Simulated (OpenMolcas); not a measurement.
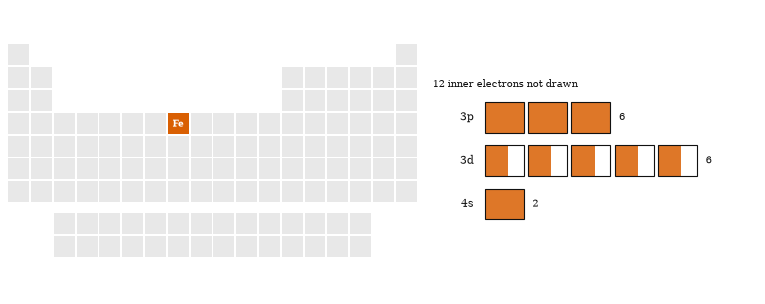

*Left, the place of iron in the periodic table; right, the outer shells of the leading configuration of the lowest level: a box for each of the 2l + 1 orbitals, shaded by the share of the shell that is filled, with the electron count at the right.*

Fe: multiconfigurational calculation (part 1 of 2)

Fe. Computed at this level: state-averaged CASSCF, active space 8 electrons in the shells 3d 4s, basis ANO-L-VDZP, non-relativistic scalar Hamiltonian, spin-orbit coupling by RASSI with atomic mean-field integrals (OpenMolcas).

Input file:
```
&GATEWAY
Coord
1

Fe 0.0 0.0 0.0
Basis=ANO-L-VDZP
Group=XYZ
NoMove
AngMom=0.0 0.0 0.0
AMFI
&SEWARD
&RASSCF
FileOrb=start.orb
Symmetry=1
Spin=5
nActEl=8 0 0
Inactive=3 6
Ras2=6 0
CIRoot=15 15 1
SDav=15
CIMx=300
Iter=120 100
PrWF=0.3
OrbListing=Nothing
MaxOrb=0
Atom
>>> COPY $Project.JobIph JOB001
&RASSCF
FileOrb=start.orb
Symmetry=1
Spin=3
nActEl=8 0 0
Inactive=3 6
Ras2=6 0
CIRoot=68 68 1
SDav=105
CIMx=300
Iter=120 100
PrWF=0.3
OrbListing=Nothing
MaxOrb=0
Atom
>>> COPY $Project.JobIph JOB002
&RASSCF
FileOrb=start.orb
Symmetry=1
Spin=1
nActEl=8 0 0
Inactive=3 6
Ras2=6 0
CIRoot=22 22 1
SDav=105
CIMx=300
Iter=120 100
PrWF=0.3
OrbListing=Nothing
MaxOrb=0
Atom
>>> COPY $Project.JobIph JOB003
&RASSI
NrOfJobIphs=3 15 28 13
1 2 3 4 5 6 7 8 9 10 11 12 13 14 15
1 2 3 4 5 6 7 8 9 10 11 12 13 14 15 16 17 18 19 20 21 22 23 24 25 26 27
28
1 2 3 4 5 6 7 8 9 10 11 12 13
IphNames
JOB001
JOB002
JOB003
EJob
SpinOrbit
DIPRint=1.0
SOCoupling=1000.0
Subsets=2
MEES
Property=10
'ANGMOM' 1 'ANGMOM' 2 'ANGMOM' 3 'MLTPL  1' 1 'MLTPL  1' 2 'MLTPL  1' 3
'AMFI' 1 'AMFI' 2 'AMFI' 3 'MLTPL  2' 6
SOProperty=3
'ANGMOM' 1 'ANGMOM' 2 'ANGMOM' 3
```

The file start.orb holds starting orbitals from an earlier step. A driver script formed the levels outside the program, from RASSI's spin-orbit matrix and the active-space energies, averaged over the components of each term or state.

Run as:
```bash
OMP_NUM_THREADS=1 MOLCAS_MEM=2252 MOLCAS_PROJECT=a pymolcas a.inp > a.log  # once for each step of the input, in one work folder
```

Output (extracts):
```
--- SEWARD ---
Basis set label: FE.ANO-L...5S4P2D1F.

      Electronic valence basis set:
      ------------------
      Associated Effective Charge  26.000000 au
      Associated Actual Charge     26.000000 au
      Nuclear Model: Point charge

      Shell  nPrim  nBasis  Cartesian Spherical Contaminant
         s      21       5        X
         p      15       4        X
         d      10       2                 X
         f       6       1                 X
                  Atomic mean-field integrals
--- RASSCF ---
Wave function specifications:
      -----------------------------

      Number of closed shell electrons          18
      Number of electrons in active shells       8
      Max number of holes in RAS1 space          0
      Max nr of electrons in RAS3 space          0
      Number of inactive orbitals                9
      Number of active orbitals                  6
      Number of secondary orbitals              19
      Spin quantum number                      2.0
      State symmetry                             1
Orbital specifications:
      -----------------------

      Symmetry species                           1   2
                                                ag  au
      Frozen orbitals                            0   0
      Inactive orbitals                          3   6
      Active orbitals                            6   0
      RAS1 orbitals                              0   0
      RAS2 orbitals                              6   0
      RAS3 orbitals                              0   0
      Secondary orbitals                         6  13
      Deleted orbitals                           0   0
      Number of basis functions                 15  19
      Number of CSFs                            15
      Number of root(s) required                15
      Iter CI   SX   CI       RASSCF       Energy    max ROT     max BLB   max BLB  Level Ln srch  Step   QN
          iter iter root      energy       change     param      element    value   shift minimum  type update
 Nr of preliminary CI iterations:   1
      Total energies have been shifted. Add                -1000.00 au
        1   1    2    0  -262.35236680    0.00E+00  -9.24E-08    6   9 2  2.87E-07   0.00   0.00    SX    NO
        2   1    2    0  -262.35236680   -9.09E-13   1.46E-07    4  11 1 -1.56E-07   0.00   0.00    SX    NO
        3   1    2    0  -262.35236680   -9.09E-13  -1.90E-07    4  11 2 -2.12E-07   0.00   0.00    SX    NO
        4   1    2    0  -262.35236680   -1.36E-12   2.50E-07    4  11 2  2.79E-07   0.00   0.00    SX    NO
      Convergence after  4 iterations
        5   1    2    0  -262.35236680    6.82E-13   2.50E-07    6  12 2 -3.66E-07   0.00   0.00    SX    NO
      Natural orbitals and occupation numbers for root  1
      sym 1:   1.000000   2.000000   1.000000   1.000000   1.000000   2.000000
      Natural orbitals and occupation numbers for root  2
      sym 1:   1.000000   1.000000   1.000000   1.000000   2.000000   2.000000
      Natural orbitals and occupation numbers for root  3
      sym 1:   2.000000   1.000000   1.000000   1.000000   1.000000   2.000000
::    RASSCF root number  1 Total energy:  -1262.38176982
::    RASSCF root number  2 Total energy:  -1262.38176982
::    RASSCF root number  3 Total energy:  -1262.38176982
::    RASSCF root number  4 Total energy:  -1262.38176982
::    RASSCF root number  5 Total energy:  -1262.38176982
::    RASSCF root number  6 Total energy:  -1262.35967163
::    RASSCF root number  7 Total energy:  -1262.35967163
::    RASSCF root number  8 Total energy:  -1262.35967163
::    RASSCF root number  9 Total energy:  -1262.35967163
::    RASSCF root number 10 Total energy:  -1262.35967163
::    RASSCF root number 11 Total energy:  -1262.35967163
::    RASSCF root number 12 Total energy:  -1262.35967163
::    RASSCF root number 13 Total energy:  -1262.28631714
::    RASSCF root number 14 Total energy:  -1262.28631714
::    RASSCF root number 15 Total energy:  -1262.28631714
--- RASSCF ---
Wave function specifications:
      -----------------------------

      Number of closed shell electrons          18
      Number of electrons in active shells       8
      Max number of holes in RAS1 space          0
      Max nr of electrons in RAS3 space          0
      Number of inactive orbitals                9
      Number of active orbitals                  6
      Number of secondary orbitals              19
      Spin quantum number                      1.0
      State symmetry                             1
Orbital specifications:
      -----------------------

      Symmetry species                           1   2
                                                ag  au
      Frozen orbitals                            0   0
      Inactive orbitals                          3   6
      Active orbitals                            6   0
      RAS1 orbitals                              0   0
      RAS2 orbitals                              6   0
      RAS3 orbitals                              0   0
      Secondary orbitals                         6  13
      Deleted orbitals                           0   0
      Number of basis functions                 15  19
      Number of CSFs                           105
      Number of root(s) required                68
      Iter CI   SX   CI       RASSCF       Energy    max ROT     max BLB   max BLB  Level Ln srch  Step   QN
          iter iter root      energy       change     param      element    value   shift minimum  type update
 Nr of preliminary CI iterations:   1
      Total energies have been shifted. Add                -1000.00 au
        1   1    5    0  -262.27538768    0.00E+00   1.54E-02    4  12 2 -2.09E-02*  0.00   0.00    SX    NO
        2   1    5    0  -262.27681274   -1.43E-03* -5.75E-03    4  12 2  2.14E-02*  0.00   0.00    SX    NO
        3   1    5    0  -262.27653343    2.79E-04* -7.90E-03    4  12 2 -2.13E-02*  0.00   0.00    SX    NO
        4   1    5    0  -262.27662025   -8.68E-05* -1.02E-02    4  12 2  1.26E-02*  0.00   0.00    SX    NO
        5   1    5    0  -262.27650514    1.15E-04*  3.89E-03    4  12 2 -1.55E-02*  0.00   0.44    LS   YES
        6   1    5    0  -262.27688406   -3.79E-04*  2.51E-03    6  13 1  3.67E-03*  0.00   1.34    QN   YES
        7   1    4    0  -262.27691355   -2.95E-05* -7.29E-04    4  12 2 -2.13E-03*  0.00   0.71    QN   YES
        8   1    4    0  -262.27692456   -1.10E-05* -2.45E-04    4  12 2 -1.42E-03*  0.00   1.36    QN   YES
        9   1    4    0  -262.27692632   -1.76E-06* -5.43E-05    4  12 2  1.42E-04*  0.00   0.88    QN   YES
       10   1    3    0  -262.27692636   -3.86E-08* -1.18E-05    3   9 1  1.05E-05   0.00   1.06    QN   YES
       11   1    3    0  -262.27692636   -2.43E-10   2.47E-06    4  12 2 -2.05E-06   0.00   1.05    QN   YES
      Convergence after 11 iterations
       12   1    3    0  -262.27692636   -8.64E-12   2.47E-06    3  10 1 -2.94E-07   0.00   1.05    QN   YES
      Natural orbitals and occupation numbers for root  1
      sym 1:   1.795129   1.794637   0.941177   1.190130   1.190821   1.088105
      Natural orbitals and occupation numbers for root  2
      sym 1:   1.936186   0.973243   1.048998   1.049222   1.936119   1.056230
      Natural orbitals and occupation numbers for root  3
      sym 1:   1.198256   1.786826   0.940174   1.199009   1.786340   1.089395
::    RASSCF root number  1 Total energy:  -1262.31479567
::    RASSCF root number  2 Total energy:  -1262.31479567
::    RASSCF root number  3 Total energy:  -1262.31479567
::    RASSCF root number  4 Total energy:  -1262.31479567
::    RASSCF root number  5 Total energy:  -1262.31479567
::    RASSCF root number  6 Total energy:  -1262.31479567
::    RASSCF root number  7 Total energy:  -1262.31479567
::    RASSCF root number  8 Total energy:  -1262.30978250
::    RASSCF root number  9 Total energy:  -1262.30978250
::    RASSCF root number 10 Total energy:  -1262.30978250
::    RASSCF root number 11 Total energy:  -1262.30978250
::    RASSCF root number 12 Total energy:  -1262.30978250
::    RASSCF root number 13 Total energy:  -1262.30978250
::    RASSCF root number 14 Total energy:  -1262.30978250
::    RASSCF root number 15 Total energy:  -1262.30978250
::    RASSCF root number 16 Total energy:  -1262.30978250
::    RASSCF root number 17 Total energy:  -1262.30978250
::    RASSCF root number 18 Total energy:  -1262.30978250
::    RASSCF root number 19 Total energy:  -1262.30002981
::    RASSCF root number 20 Total energy:  -1262.30002981
::    RASSCF root number 21 Total energy:  -1262.30002981
::    RASSCF root number 22 Total energy:  -1262.29553500
::    RASSCF root number 23 Total energy:  -1262.29553500
::    RASSCF root number 24 Total energy:  -1262.29553500
::    RASSCF root number 25 Total energy:  -1262.29553500
::    RASSCF root number 26 Total energy:  -1262.29553500
::    RASSCF root number 27 Total energy:  -1262.29553500
::    RASSCF root number 28 Total energy:  -1262.29553500
::    RASSCF root number 29 Total energy:  -1262.28522339
::    RASSCF root number 30 Total energy:  -1262.28522339
--- RASSCF ---
Wave function specifications:
      -----------------------------

      Number of closed shell electrons          18
      Number of electrons in active shells       8
      Max number of holes in RAS1 space          0
      Max nr of electrons in RAS3 space          0
      Number of inactive orbitals                9
      Number of active orbitals                  6
      Number of secondary orbitals              19
      Spin quantum number                      0.0
      State symmetry                             1
Orbital specifications:
      -----------------------

      Symmetry species                           1   2
                                                ag  au
      Frozen orbitals                            0   0
      Inactive orbitals                          3   6
      Active orbitals                            6   0
      RAS1 orbitals                              0   0
      RAS2 orbitals                              6   0
      RAS3 orbitals                              0   0
      Secondary orbitals                         6  13
      Deleted orbitals                           0   0
      Number of basis functions                 15  19
      Number of CSFs                           105
      Number of root(s) required                22
      Iter CI   SX   CI       RASSCF       Energy    max ROT     max BLB   max BLB  Level Ln srch  Step   QN
          iter iter root      energy       change     param      element    value   shift minimum  type update
 Nr of preliminary CI iterations:   1
      Total energies have been shifted. Add                -1000.00 au
        1   1    5    0  -262.26065936    0.00E+00   8.00E-02    7  14 1  9.22E-02*  0.00   0.00    SX    NO
        2   1    7    0  -262.27132933   -1.07E-02*  3.90E-01*   6  12 2  8.71E-02*  0.00   0.00    SX    NO
        3   1    7    0  -262.27049069    8.39E-04*  6.71E-02    6  12 2 -8.13E-02*  0.00   0.00    SX    NO
        4   1    8    0  -262.27496703   -4.48E-03*  2.05E-01*   6  12 2  7.22E-02*  0.00   0.00    SX    NO
        5   1    8    0  -262.27406039    9.07E-04*  6.15E-02    6  12 2 -7.09E-02*  0.00   0.50    LS   YES
        6   1    7    0  -262.28555753   -1.15E-02*  1.30E-01*   7  14 1  2.70E-02*  0.00   1.69    SX   YES
        7   1    7    0  -262.28748336   -1.93E-03*  1.37E-01*   6  12 2  1.35E-02*  0.00   0.71    QN   YES
        8   1    7    0  -262.28791914   -4.36E-04*  2.05E-01*   6  12 2  3.85E-03*  0.00   1.47    QN   YES
        9   1    7    0  -262.28801874   -9.96E-05*  2.62E-01*   6  12 2  9.10E-04*  0.00   2.20    QN   YES
       10   1    7    0  -262.28808080   -6.21E-05*  1.18E-01*   6  12 2 -5.87E-04*  0.00   1.58    LS   YES
       11   1    7    0  -262.28809098   -1.02E-05* -6.02E-02    6  12 2 -1.25E-03*  0.00   1.37    QN   YES
       12   1    7    0  -262.28809524   -4.26E-06*  2.53E-02    9  10 1  2.45E-03*  0.00   1.42    QN   YES
       13   1    7    0  -262.28809689   -1.66E-06*  2.82E-03    9  10 1  1.74E-03*  0.00   1.79    SX   YES
       14   1    6    0  -262.28809737   -4.73E-07* -3.43E-03    9  10 1  3.97E-04*  0.00   0.69    QN   YES
       15   1    5    0  -262.28809759   -2.20E-07* -1.03E-03    2  10 1 -1.74E-05   0.00   1.00    QN   YES
       16   1    4    0  -262.28809759   -1.04E-09  -1.42E-04    9  10 1  6.98E-06   0.00   1.20    QN   YES
      Convergence after 16 iterations
       17   1    4    0  -262.28809759   -5.18E-11  -1.42E-04    3  10 1  6.69E-07   0.00   1.20    QN   YES
      Natural orbitals and occupation numbers for root  1
      sym 1:   1.156534   0.992279   0.853987   1.370401   1.626798   2.000000
      Natural orbitals and occupation numbers for root  2
      sym 1:   0.913787   1.104469   0.981020   1.382699   1.618024   2.000000
      Natural orbitals and occupation numbers for root  3
      sym 1:   1.220475   1.352795   1.638216   0.824373   0.964141   2.000000
::    RASSCF root number  1 Total energy:  -1262.29063375
::    RASSCF root number  2 Total energy:  -1262.29063375
::    RASSCF root number  3 Total energy:  -1262.29063375
::    RASSCF root number  4 Total energy:  -1262.29063375
::    RASSCF root number  5 Total energy:  -1262.29063375
::    RASSCF root number  6 Total energy:  -1262.29063375
::    RASSCF root number  7 Total energy:  -1262.29063375
::    RASSCF root number  8 Total energy:  -1262.29063375
::    RASSCF root number  9 Total energy:  -1262.29063375
::    RASSCF root number 10 Total energy:  -1262.29063375
::    RASSCF root number 11 Total energy:  -1262.29063375
::    RASSCF root number 12 Total energy:  -1262.29063375
::    RASSCF root number 13 Total energy:  -1262.29063375
::    RASSCF root number 14 Total energy:  -1262.28443424
::    RASSCF root number 15 Total energy:  -1262.28443424
::    RASSCF root number 16 Total energy:  -1262.28443424
::    RASSCF root number 17 Total energy:  -1262.28443424
::    RASSCF root number 18 Total energy:  -1262.28443424
::    RASSCF root number 19 Total energy:  -1262.28443424
::    RASSCF root number 20 Total energy:  -1262.28443424
::    RASSCF root number 21 Total energy:  -1262.28443424
::    RASSCF root number 22 Total energy:  -1262.28443424
```

(Continued in part 2.) Outcome of the run: converged.

Run time: the OpenMolcas run behind this needed 46 s of wall time on one thread of Arm Neoverse V1. The host was shared with other jobs, which can slow a run.
